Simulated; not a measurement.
# TiC (Fm-3m): free strain along [111] against strain, fitted and tested on a withheld row

The database entry behind the starting cell differs from later determinations by our own check (0.1 to 0.3 % short, probably kX units), so it need not match the best structure at ambient conditions.

System: TiC (Fm-3m), 1 C and 1 Ti in the cell. From the study “TiC (Fm-3m): modes against biaxial strain in the (111) plane”.

Method: DFT LDA, scalar-relativistic, plane waves, PAW; PAW set soft_1. Settings shared by all rows: cutoff 420 eV. The PAW files were made for PBE; the program adapts parts of them to the functional of the run, but their partial waves stay those of PBE, an approximation that was not tested in this session. Only the zone centre was solved, so an instability at another wavevector cannot show here.

Stress is positive in compression; energies are extrapolated to zero smearing, and E0 is that at rest; the edges not held and the atoms are relaxed in each cell; all runs use 16×16×16 k points and Methfessel-Paxton smearing of 0.2 eV.

The table, with one value held back:

```csv
strain (%),free strain along [111] (%)
-4,2.553
-3,?
-2,1.272
-1,0.640
0,0.000
1,-0.649
2,-1.287
3,-1.903
4,-2.504
```

Q: Choose a law, fit it, and give the withheld free strain along [111] (strain = -3 %).

**Law.** A free edge answers a strain in proportion at first, so a cubic holds the ratio and its change. In symbols, y = c0 + c1 x + c2 x² + c3 x³, both in %, with free strain along [111] in %.

**Fit.** Least squares on 8 rows gives c0 = -0.0080428, c1 = -0.64336, c2 = 0.0019113 and c3 = 7.0122e-4.

```
strain (%)  computed      fit  computed − fit
        -4     2.553   2.5511          0.0019
        -2     1.272   1.2807         -0.0087
        -1     0.640   0.6365          0.0035
         0     0.000  -0.0080          0.0080
         1    -0.649  -0.6488         -0.0002
         2    -1.287  -1.2815         -0.0055
         3    -1.903  -1.9020         -0.0010
         4    -2.504  -2.5060          0.0020
```

At zero strain the ratio is −c1 = 0.643, the biaxial relaxation ratio of this plane.

**Prediction.** At strain = -3 % the law predicts 1.9203 %. The computed value is 1.903 %, 0.0173 below the prediction (0.9 % of it). The row lies between fitted rows, so this is an interpolation. The miss is 3.5 times the rms residual of the fit, 0.0049.

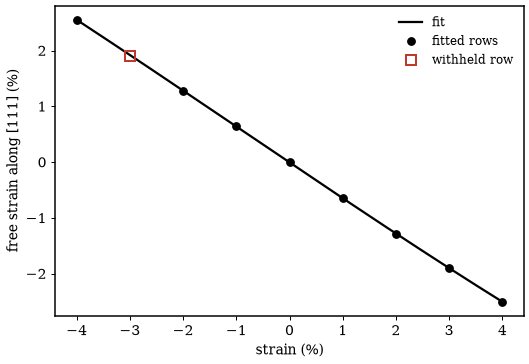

The rows, the fitted law and the withheld row.

Wall times in the study that this comes from, which may hold more runs than are used here (LDA, TiC, 2 atoms, cutoff 420 eV), all on 4 threads of Arm Neoverse V1, shared host:

| run | k-mesh | runs | wall time |
| --- | --- | --- | --- |
| cell relaxation | 8×8×8 | 1 | 1.2 s |
| cell relaxation | 16×16×16 | 10 | 1.7 to 12 s each |
| DFPT phonons | 16×16×16 | 9 | 6.8 to 22 s each |

[Logs are printed without paths, hosts, clocks, repeated set-up lines and the standing remarks that a program may print on its own settings, such as how far it seeks lower states.]

[Hosts, paths, dates, database ids (printed as entryN), source tags and the programs' standing remarks are cut or masked in the printed files.]
